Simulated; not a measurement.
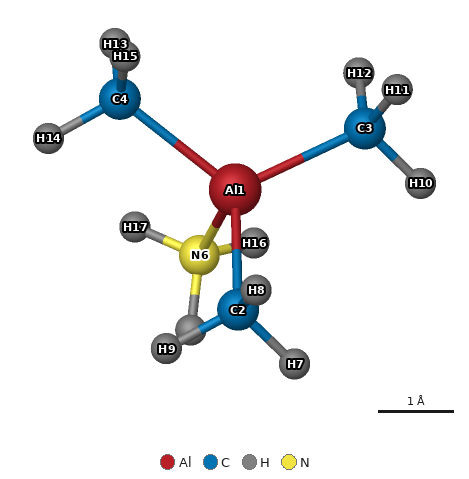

*The starting structure (ball-and-stick view, seen at a tilt; atoms are numbered from 1 in the order of the input). Sticks mark near contacts.*

Bond lengths as drawn: Al–C 1.98 Å, Al–N 2.09 Å, C–H 1.10 Å and H–N 1.01 Å.

## Nudged elastic band of C₃H₁₂AlN

System: C₃H₁₂AlN.
Method: RKS PBE0-D4/def2-SVP.

Figures and captions count atoms from 1; the log counts them from 0 in places.

**Input file**
```yaml
crystal:
  periodic: [false, false, false]
  atoms:
    - {symbol: Al, position_ang: [0.051085, -0.050264, 0.261846]}
    - {symbol: C, position_ang: [0.224206, 1.803989, 0.936324]}
    - {symbol: C, position_ang: [-1.597249, -1.036721, 0.744833]}
    - {symbol: C, position_ang: [1.717495, -1.106284, 0.085115]}
    - {symbol: H, position_ang: [-0.343200, 1.334361, -1.936925]}
    - {symbol: N, position_ang: [-0.342082, 0.336549, -1.754016]}
    - {symbol: H, position_ang: [-0.691632, 2.392641, 0.804148]}
    - {symbol: H, position_ang: [0.440040, 1.815035, 2.010632]}
    - {symbol: H, position_ang: [1.040732, 2.357190, 0.456631]}
    - {symbol: H, position_ang: [-2.506817, -0.440001, 0.604860]}
    - {symbol: H, position_ang: [-1.587005, -1.331407, 1.800258]}
    - {symbol: H, position_ang: [-1.722365, -1.963206, 0.171432]}
    - {symbol: H, position_ang: [1.576647, -2.031022, -0.487459]}
    - {symbol: H, position_ang: [2.528410, -0.544843, -0.394544]}
    - {symbol: H, position_ang: [2.098404, -1.411412, 1.066250]}
    - {symbol: H, position_ang: [-1.247656, -0.033487, -2.022309]}
    - {symbol: H, position_ang: [0.360885, -0.091216, -2.347174]}
basis:
  gaussian: {orbitals: def2-SVP}
hamiltonian: {xc: pbe0, dispersion: d4}
neb:
  images: 5
  climbing: true
  max_iterations: 40
  initial_path: idpp
  final_atoms:
    - {symbol: Al, position_ang: [-0.116155, -0.815255, -0.484992]}
    - {symbol: C, position_ang: [0.222025, 2.196618, 0.824536]}
    - {symbol: C, position_ang: [-1.663977, -1.033383, 0.687525]}
    - {symbol: C, position_ang: [1.711553, -1.287218, 0.023697]}
    - {symbol: H, position_ang: [0.038908, 2.042404, -0.240689]}
    - {symbol: N, position_ang: [-0.396022, -0.251778, -2.146281]}
    - {symbol: H, position_ang: [-0.707899, 2.072222, 1.378568]}
    - {symbol: H, position_ang: [0.963464, 1.482322, 1.186124]}
    - {symbol: H, position_ang: [0.604187, 3.206240, 0.974564]}
    - {symbol: H, position_ang: [-2.531909, -0.464243, 0.343161]}
    - {symbol: H, position_ang: [-1.442464, -0.717801, 1.711416]}
    - {symbol: H, position_ang: [-1.968267, -2.084332, 0.742991]}
    - {symbol: H, position_ang: [1.917235, -2.340859, -0.195098]}
    - {symbol: H, position_ang: [2.456395, -0.697873, -0.518888]}
    - {symbol: H, position_ang: [1.890313, -1.147940, 1.093873]}
    - {symbol: H, position_ang: [-1.296377, -0.021432, -2.534232]}
    - {symbol: H, position_ang: [0.318890, -0.137796, -2.846375]}
```

Launch command:
```bash
dft run in.yaml --threads 8 --pin off --events-out ev --progress --plain --max-ram 19148MiB
```

**What the program printed**
```
Functional definition: PBE0
  name "PBE0"
  cite "Adamo & Barone, J. Chem. Phys. 110, 6158 (1999) doi:10.1063/1.478522"
  cite "Perdew, Burke & Ernzerhof, Phys. Rev. Lett. 77, 3865 (1996) doi:10.1103/PhysRevLett.77.3865"
  parent pbe
  parameter a = 0.25
  parameter kappa = 0.804
  parameter beta = 0.06672455060314922
  exchange = (1 - a)*pbe_x(kappa = kappa, mu = beta*pi^2/3) + a*exact_x
  correlation = pbe_c(beta = beta)
1469 factors; integrals over basis functions are off by at most 4.9e-4 eV
mean field evaluation 1: about -11364.8994 eV, gradient 8.2e1 eV
mean field evaluation 2: about -11360.5490 eV, gradient 8.8e1 eV
mean field evaluation 4: about -11380.7289 eV, gradient 2.5e0 eV
mean field evaluation 8: about -11380.7590 eV, gradient 5.7e-2 eV
mean field evaluation 16: about -11380.7590 eV, gradient 2.0e-5 eV
mean field -11380.75904562 eV, -418.2351807710 hartree, gradient 2.0e-5 eV, S^2 0.000000; 0 other end points of the search recorded, 0 dependent functions left out
the calculation of the forces begins
reference -11380.75907555 eV, -418.2351818709 hartree; 25, 25 occupied and 109, 109 virtual orbitals, 1469 factors
1469 factors; integrals over basis functions are off by at most 1.2e-3 eV
mean field evaluation 32: about -11380.6903 eV, gradient 8.4e-5 eV
mean field -11380.69025978 eV, -418.2326529378 hartree, gradient 8.4e-5 eV, S^2 0.000000; 0 other end points of the search recorded, 0 dependent functions left out
[... from here on the field's lines of each further geometry are left out, up to the last ...]
WARN: NEB end point (image 0): max|allowed force component| = 2.780e-1 eV/Å (the criterion of neb.relax_end_points is 1.000e-2). That is over neb.f_tol: it is no minimum, so the barrier can be far off. Relax it first
WARN: NEB end point (image 6): max|allowed force component| = 2.851e-1 eV/Å (the criterion of neb.relax_end_points is 1.000e-2). That is over neb.f_tol: it is no minimum, so the barrier can be far off. Relax it first
NEB iter   1: max|band force component| = 4.450e0 eV/Å  barrier→ = 4.0974 eV  barrier← = 4.0058 eV  Δτ_max = 0.2000 Å  (178 SCF iters)
NEB iter   2: max|band force component| = 3.680e0 eV/Å  barrier→ = 2.9339 eV  barrier← = 2.8423 eV  Δτ_max = 0.2000 Å  (138 SCF iters)
NEB iter   3: max|band force component| = 3.819e0 eV/Å  barrier→ = 1.7630 eV  barrier← = 1.6713 eV  Δτ_max = 0.2000 Å  (138 SCF iters)
NEB iter   4: max|band force component| = 1.888e0 eV/Å  barrier→ = 1.2196 eV  barrier← = 1.1280 eV  Δτ_max = 0.2000 Å  (129 SCF iters)
NEB iter   5: max|band force component| = 2.801e0 eV/Å  barrier→ = 0.9516 eV  barrier← = 0.8599 eV  Δτ_max = 0.1003 Å  (129 SCF iters)
NEB iter   6: max|band force component| = 5.828e-1 eV/Å  barrier→ = 0.7969 eV  barrier← = 0.7053 eV  Δτ_max = 0.0942 Å  (127 SCF iters)
NEB iter   7: max|band force component| = 1.234e0 eV/Å  barrier→ = 0.7342 eV  barrier← = 0.6426 eV  CI = image 2  Δτ_max = 0.2000 Å  (122 SCF iters)
NEB iter   8: max|band force component| = 7.724e-1 eV/Å  barrier→ = 1.0720 eV  barrier← = 0.9803 eV  CI = image 2  Δτ_max = 0.1245 Å  (124 SCF iters)
NEB iter   9: max|band force component| = 5.409e-1 eV/Å  barrier→ = 1.1911 eV  barrier← = 1.0994 eV  CI = image 2  Δτ_max = 0.1743 Å  (119 SCF iters)
NEB iter  10: max|band force component| = 1.409e0 eV/Å  barrier→ = 1.2453 eV  barrier← = 1.1537 eV  CI = image 2  Δτ_max = 0.0802 Å  (128 SCF iters)
NEB iter  11: max|band force component| = 4.020e-1 eV/Å  barrier→ = 1.2171 eV  barrier← = 1.1255 eV  CI = image 2  Δτ_max = 0.0572 Å  (123 SCF iters)
NEB iter  12: max|band force component| = 2.561e-1 eV/Å  barrier→ = 1.2172 eV  barrier← = 1.1256 eV  CI = image 2  Δτ_max = 0.0232 Å  (118 SCF iters)
NEB iter  13: max|band force component| = 4.063e-2 eV/Å  barrier→ = 1.2140 eV  barrier← = 1.1223 eV  CI = image 2  Δτ_max = 0.0387 Å  (114 SCF iters)
the calculation of the forces begins
reference -11380.70607730 eV, -418.2332342210 hartree; 25, 25 occupied and 109, 109 virtual orbitals, 1469 factors
these checks for a lower state are left out or cut short: stability, starts, cluster_reference, orbital_swaps, neighbouring_geometries, increment
1469 factors; integrals over basis functions are off by at most 1.2e-3 eV
mean field -11380.69935733 eV, -418.2329872667 hartree, gradient 2.7e-6 eV, S^2 0.000000; 0 other end points of the search recorded, 0 dependent functions left out
the calculation of the forces begins
reference -11380.69939127 eV, -418.2329885142 hartree; 25, 25 occupied and 109, 109 virtual orbitals, 1469 factors
NEB iter  14: max|band force component| = 4.119e-2 eV/Å  barrier→ = 1.2127 eV  barrier← = 1.1211 eV  CI = image 2  CI's point: of a kind that is not told: the force calls were inconclusive, a negative curvature could not be distinguished from the path's own, the only one lies far off the path, or fixed occupations may fill a level only in part  Δτ_max = 0.0000 Å  (842 SCF iters)
```

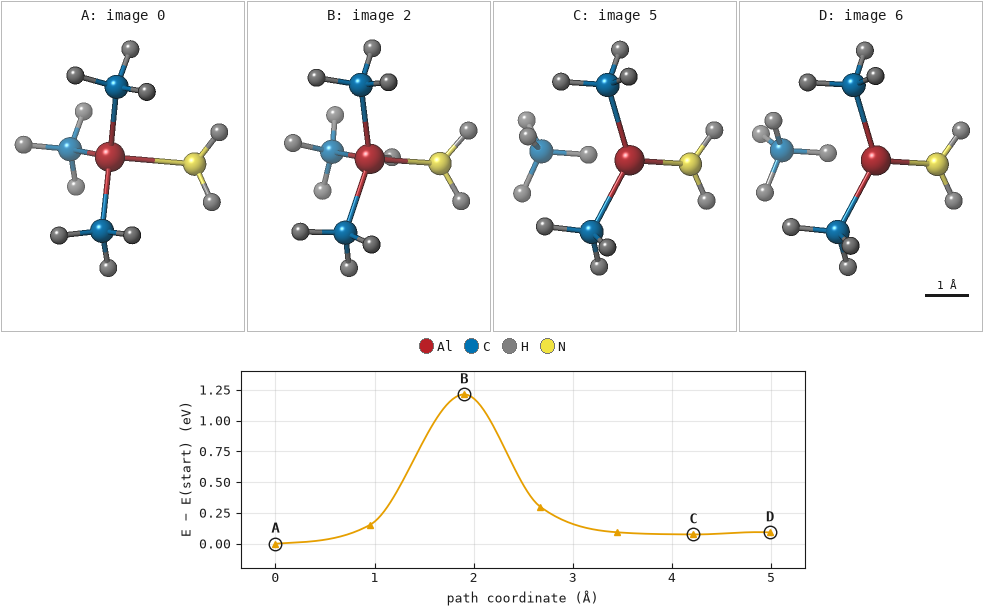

*Images of the last band (counted from 0; ball-and-stick, seen at a tilt) above the energy along the path; the line is a cubic interpolation that uses the forces.*

The highest image is number 2, 1.213 eV above the start and 1.121 eV above the end (the climbing image); the end lies 0.092 eV above the start. The path is 4.99 Å long. The band converged in 14 iterations. The end points carry forces over 0.1 eV/Å, so they aren't fully relaxed minima and the barriers are approximate.

```
Total energy: -11379.81800617 eV, -418.2005982089 hartree
Atom 0 at    -0.025576    -0.361842    -0.021177 Å, force     0.007168     0.017518    -0.011145 eV/Å
Atom 1 at     0.168510     1.771218     0.438233 Å, force     0.008226    -0.002976    -0.018735 eV/Å
Atom 2 at    -1.682652    -0.987773     0.820537 Å, force     0.003512    -0.001776    -0.006173 eV/Å
Atom 3 at     1.728961    -1.205953     0.219406 Å, force    -0.002661     0.000225     0.000609 eV/Å
Atom 4 at    -0.062267     1.252027    -0.867372 Å, force    -0.011909    -0.044167     0.005693 eV/Å
Atom 5 at    -0.282177     0.320666    -1.811286 Å, force     0.002213     0.031306     0.031200 eV/Å
Atom 6 at    -0.732078     2.379977     0.614701 Å, force     0.000960     0.000047    -0.002808 eV/Å
Atom 7 at     0.454497     1.362387     1.429098 Å, force    -0.007601     0.000290     0.005824 eV/Å
Atom 8 at     1.002242     2.438086     0.165357 Å, force     0.002326    -0.003643    -0.000246 eV/Å
Atom 9 at    -2.525223    -0.293907     0.661756 Å, force    -0.002064    -0.001520    -0.000745 eV/Å
Atom 10 at    -1.571481    -1.119064     1.910148 Å, force    -0.000675     0.003068     0.000416 eV/Å
Atom 11 at    -1.989027    -1.967426     0.413954 Å, force     0.000472    -0.000501     0.003202 eV/Å
Atom 12 at     1.757122    -2.208196    -0.242701 Å, force    -0.001597     0.000901     0.001258 eV/Å
Atom 13 at     2.545527    -0.618790    -0.233845 Å, force     0.001128    -0.000286    -0.001196 eV/Å
Atom 14 at     1.982026    -1.342922     1.284494 Å, force     0.000138     0.001615    -0.001023 eV/Å
Atom 15 at    -1.199601     0.351685    -2.250258 Å, force    -0.001421    -0.000790    -0.003364 eV/Å
Atom 16 at     0.431097     0.229728    -2.531144 Å, force     0.001785     0.000689    -0.002767 eV/Å
Dipole moment:    -0.048401     0.152977    -0.367038 e Å
```

**The last band as extended XYZ (Å, eV, eV/Å)**
```
17
Properties=species:S:1:pos:R:3:forces:R:3 image=0 energy=-11381.03069
Al    0.0511   -0.0503    0.2618    0.0146  -0.0146   0.0757
C     0.2242    1.8040    0.9363   -0.0278  -0.2250  -0.1184
C    -1.5972   -1.0367    0.7448    0.1989   0.1298  -0.0945
C     1.7175   -1.1063    0.0851   -0.2148   0.1392  -0.0121
H    -0.3432    1.3344   -1.9369   -0.0057   0.2483  -0.0739
N    -0.3421    0.3365   -1.7540    0.0491  -0.0457   0.2497
H    -0.6916    2.3926    0.8041   -0.2351   0.1561  -0.0248
H     0.4400    1.8150    2.0106    0.0556  -0.0003   0.2780
H     1.0407    2.3572    0.4566    0.2127   0.1464  -0.1143
H    -2.5068   -0.4400    0.6049   -0.2368   0.1492  -0.0265
H    -1.5870   -1.3314    1.8003    0.0058  -0.0753   0.2724
H    -1.7224   -1.9632    0.1714   -0.0359  -0.2430  -0.1384
H     1.5766   -2.0310   -0.4875   -0.0299  -0.2434  -0.1405
H     2.5284   -0.5448   -0.3945    0.2154   0.1403  -0.1161
H     2.0984   -1.4114    1.0662    0.0958  -0.0777   0.2552
H    -1.2477   -0.0335   -2.0223   -0.2284  -0.0848  -0.0959
H     0.3609   -0.0912   -2.3472    0.1664  -0.0997  -0.1756
17
Properties=species:S:1:pos:R:3:forces:R:3 image=1 energy=-11380.87834
Al    0.0213   -0.2029    0.1668    0.0264   0.0829   0.1086
C     0.1963    1.7120    0.7153    0.0350  -0.0337   0.1486
C    -1.6532   -1.0432    0.8005    0.0028  -0.0091  -0.0164
C     1.7353   -1.1906    0.1705   -0.0063  -0.0039  -0.0128
H    -0.2004    1.3633   -1.5200   -0.0626   0.0655  -0.3694
N    -0.3082    0.3852   -1.8003   -0.0023   0.0303  -0.0075
H    -0.7502    2.2846    0.7060    0.0097  -0.0369   0.0288
H     0.5314    1.6926    1.7636    0.0263   0.1808   0.1845
H     0.9503    2.3219    0.1793    0.0028  -0.0874   0.0118
H    -2.5201   -0.3685    0.6843   -0.0078  -0.0204  -0.0120
H    -1.5616   -1.2316    1.8860   -0.0156  -0.0138  -0.0143
H    -1.9191   -2.0096    0.3402    0.0230  -0.0110  -0.0225
H     1.7298   -2.1763   -0.3245   -0.0315  -0.0052  -0.0145
H     2.5562   -0.5996   -0.2736    0.0003  -0.0167  -0.0117
H     2.0299   -1.3730    1.2204    0.0084  -0.0152  -0.0188
H    -1.2338    0.2645   -2.2092   -0.0030  -0.0526   0.0074
H     0.3960    0.1711   -2.5052   -0.0057  -0.0536   0.0101
17
Properties=species:S:1:pos:R:3:forces:R:3 image=2 energy=-11379.81797
Al   -0.0256   -0.3618   -0.0212    0.0072   0.0175  -0.0111
C     0.1685    1.7712    0.4382    0.0082  -0.0030  -0.0187
C    -1.6827   -0.9878    0.8205    0.0035  -0.0018  -0.0062
C     1.7290   -1.2060    0.2194   -0.0027   0.0002   0.0006
H    -0.0623    1.2520   -0.8674   -0.0119  -0.0442   0.0057
N    -0.2822    0.3207   -1.8113    0.0022   0.0313   0.0312
H    -0.7321    2.3800    0.6147    0.0010   0.0000  -0.0028
H     0.4545    1.3624    1.4291   -0.0076   0.0003   0.0058
H     1.0022    2.4381    0.1654    0.0023  -0.0036  -0.0002
H    -2.5252   -0.2939    0.6618   -0.0021  -0.0015  -0.0007
H    -1.5715   -1.1191    1.9101   -0.0007   0.0031   0.0004
H    -1.9890   -1.9674    0.4140    0.0005  -0.0005   0.0032
H     1.7571   -2.2082   -0.2427   -0.0016   0.0009   0.0013
H     2.5455   -0.6188   -0.2338    0.0011  -0.0003  -0.0012
H     1.9820   -1.3429    1.2845    0.0001   0.0016  -0.0010
H    -1.1996    0.3517   -2.2503   -0.0014  -0.0008  -0.0034
H     0.4311    0.2297   -2.5311    0.0018   0.0007  -0.0028
17
Properties=species:S:1:pos:R:3:forces:R:3 image=3 energy=-11380.73120
Al   -0.0778   -0.5972   -0.2212   -0.0427  -0.1846  -0.1975
C     0.2057    1.9779    0.4160    0.0275   0.1749   0.0234
C    -1.7057   -0.9598    0.8041    0.0039  -0.0083  -0.0164
C     1.7068   -1.2428    0.2573   -0.0021  -0.0107  -0.0129
H     0.0239    1.4634   -0.5522    0.0420   0.1908   0.2833
N    -0.3005   -0.0531   -1.9273   -0.0396  -0.2960  -0.0805
H    -0.6986    2.5470    0.6585    0.0121   0.1272   0.0896
H     0.4501    1.3209    1.2671   -0.0304  -0.0697  -0.1040
H     1.0632    2.6368    0.2402    0.0410   0.1597   0.1272
H    -2.5088   -0.2224    0.6405    0.0182   0.0087  -0.0164
H    -1.5584   -1.0612    1.8915    0.0429   0.0241  -0.0176
H    -2.0934   -1.9304    0.4461   -0.0578  -0.0142   0.0360
H     1.8024   -2.2603   -0.1618    0.0654  -0.0287   0.0160
H     2.5221   -0.6444   -0.1818   -0.0159   0.0061  -0.0074
H     1.8972   -1.3281    1.3394   -0.0392   0.0260  -0.0024
H    -1.1800    0.2516   -2.3282   -0.0127  -0.0539  -0.0600
H     0.4518    0.1022   -2.5882   -0.0127  -0.0514  -0.0603
17
Properties=species:S:1:pos:R:3:forces:R:3 image=4 energy=-11380.93789
Al   -0.1140   -0.7903   -0.3421   -0.0035  -0.0177  -0.0098
C     0.2534    2.1592    0.5016    0.0019   0.0164   0.0038
C    -1.7328   -0.9647    0.7475   -0.0004  -0.0013  -0.0065
C     1.6766   -1.3118    0.2579   -0.0005  -0.0035  -0.0059
H     0.0792    1.7270   -0.4961    0.0042   0.0243   0.0178
N    -0.3039   -0.2635   -2.0387   -0.0037  -0.0153  -0.0150
H    -0.6359    2.7250    0.8074    0.0053   0.0194   0.0215
H     0.4507    1.3731    1.2462   -0.0017   0.0013  -0.0035
H     1.1271    2.8216    0.4508    0.0035   0.0221   0.0270
H    -2.4686   -0.1702    0.5395    0.0052  -0.0019  -0.0071
H    -1.5197   -0.9481    1.8288    0.0079   0.0065  -0.0064
H    -2.2352   -1.9249    0.5371   -0.0106  -0.0056   0.0091
H     1.8931   -2.3532   -0.0377    0.0116  -0.0083   0.0049
H     2.4682   -0.6853   -0.1855   -0.0053  -0.0022  -0.0045
H     1.7869   -1.2645    1.3537   -0.0073   0.0069  -0.0041
H    -1.1781    0.0193   -2.4673   -0.0041  -0.0207  -0.0106
H     0.4532   -0.1487   -2.7031   -0.0024  -0.0203  -0.0108
17
Properties=species:S:1:pos:R:3:forces:R:3 image=5 energy=-11380.95556
Al   -0.1241   -0.8301   -0.4037    0.0003   0.0021   0.0003
C     0.2793    2.2215    0.6090   -0.0004   0.0003  -0.0003
C    -1.7526   -0.9053    0.6817    0.0004  -0.0003  -0.0011
C     1.6392   -1.3869    0.2445   -0.0008  -0.0011  -0.0011
H     0.1343    1.8837   -0.4282    0.0008   0.0013   0.0021
N    -0.2699   -0.3234   -2.1079    0.0000  -0.0008  -0.0017
H    -0.6683    2.6125    1.0018    0.0000  -0.0017   0.0015
H     0.6174    1.3889    1.2431    0.0017   0.0010  -0.0009
H     1.0441    3.0092    0.6259   -0.0012   0.0017   0.0012
H    -2.5493   -0.2491    0.2949   -0.0003  -0.0021  -0.0010
H    -1.5613   -0.6180    1.7289   -0.0006   0.0023  -0.0016
H    -2.1630   -1.9299    0.7070    0.0007  -0.0004   0.0024
H     1.7747   -2.4764    0.1275   -0.0003  -0.0009   0.0015
H     2.4623   -0.9012   -0.3048   -0.0006  -0.0020  -0.0001
H     1.7766   -1.1676    1.3163   -0.0001   0.0009  -0.0013
H    -1.1334   -0.0488   -2.5630    0.0002  -0.0002   0.0001
H     0.4939   -0.2792   -2.7732   -0.0001  -0.0003   0.0000
17
Properties=species:S:1:pos:R:3:forces:R:3 image=6 energy=-11380.93906
Al   -0.1465   -0.8358   -0.4397    0.0068  -0.0298   0.0792
C     0.3352    2.2258    0.6984    0.0087  -0.0004  -0.0138
C    -1.7784   -0.8625    0.6346    0.2101   0.0145  -0.1316
C     1.6036   -1.4021    0.2224   -0.2214   0.0819  -0.0746
H     0.2095    2.0134   -0.3651   -0.0379  -0.0745  -0.2768
N    -0.2756   -0.3674   -2.1484    0.0213  -0.0442   0.2283
H    -0.6351    2.2062    1.1937   -0.2605  -0.0071   0.1330
H     0.9954    1.4863    1.1544    0.1633  -0.1985   0.1139
H     0.7826    3.2132    0.8108    0.1183   0.2639   0.0328
H    -2.5767   -0.2572    0.1962   -0.2183   0.1597  -0.1167
H    -1.5997   -0.4950    1.6495    0.0472   0.0965   0.2710
H    -2.1647   -1.8827    0.7348   -0.0976  -0.2670   0.0275
H     1.7421   -2.4802    0.0848    0.0344  -0.2809  -0.0329
H     2.4244   -0.9058   -0.3034    0.2222   0.1280  -0.1413
H     1.7234   -1.2039    1.2915    0.0334   0.0505   0.2851
H    -1.1291   -0.0998   -2.6113   -0.2584   0.0932  -0.1616
H     0.4893   -0.3526   -2.8033    0.2285   0.0140  -0.2215
```

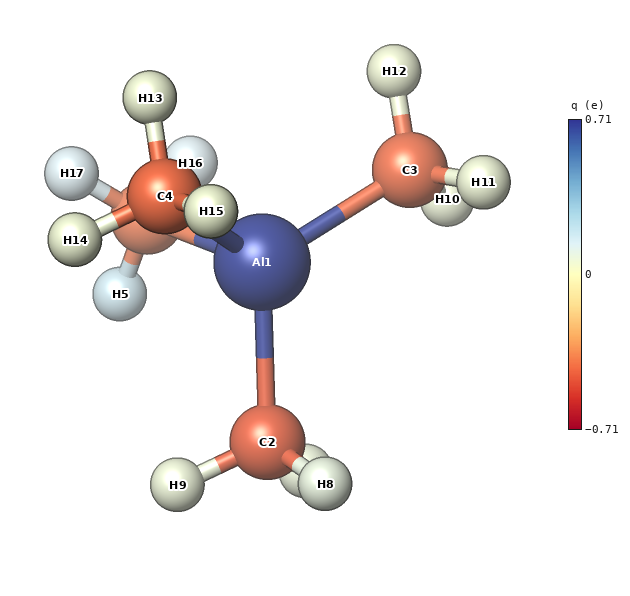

*Mulliken charges, as the colour of each atom (ball-and-stick view, seen at a tilt; atoms are numbered from 1 in the order of the input).*

By element: Al +0.68, C −0.46 to −0.43, H +0.06 to +0.20 and N −0.41 e.

**Key numbers**

- outcome: converged
- barrier, forward: 1.213 eV
- barrier, backward: 1.121 eV
- dipole moment (one image of the band): 1.92 D
- hardware: 8 threads of Oxide Virtual Turin-like, 27 GiB of memory available, shared host
- wall time: 3 min (CPU time 17 min)
- peak memory: 0.73 GiB
